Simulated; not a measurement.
System: ScCu, space group Pm-3m (No. 221), 2 atoms in the cell.

Space group Pm-3m (No. 221). a = 3.258 Å, b = 3.258 Å, c = 3.258 Å, α = 90.00°, β = 90.00°, γ = 90.00°
| atom | site | symmetry | x | y | z |
| --- | --- | --- | --- | --- | --- |
| Sc | 1b | m-3m | 0.5000 | 0.5000 | 0.5000 |
| Cu | 1a | m-3m | 0.0000 | 0.0000 | 0.0000 |

Level of theory: DFT PBE, scalar-relativistic, plane waves, PAW, no spin polarisation, 18×18×18 k mesh, 420 eV cutoff.

What does the calculation give for the electronic structure? The path is Γ–X–M–Γ–R–X|R–M.

A metal: 2 bands cross the Fermi level along this path. Bands cross the Fermi level on every line of the path. At Γ the nearest levels lie 2.93 eV below and 0.55 eV above the Fermi level.

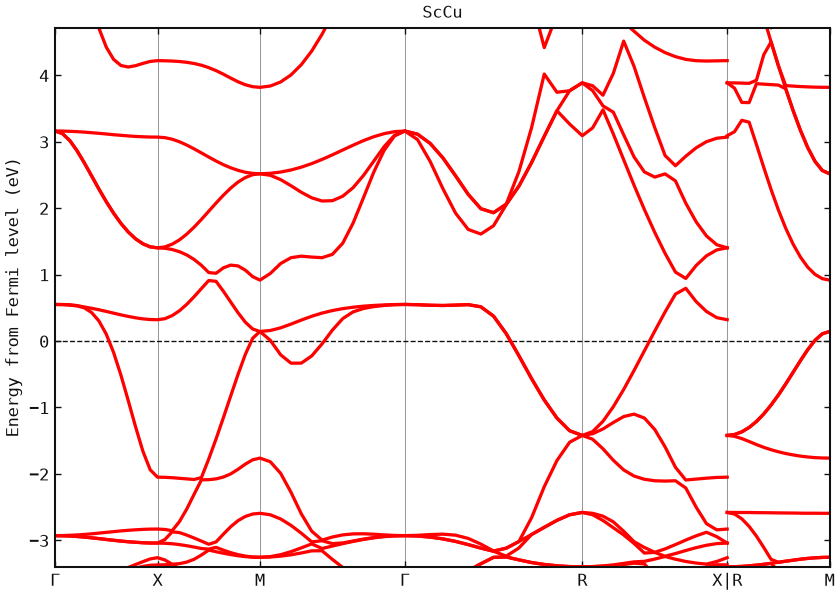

Band structure. Energies are counted from the Fermi level.

Run time: the PBE single point behind this (2 atoms in its input) needed 30 s on one thread of AMD EPYC 7R43 (Zen 3), with a peak memory of 0.52 GiB. The host was shared, and the program was a development build.
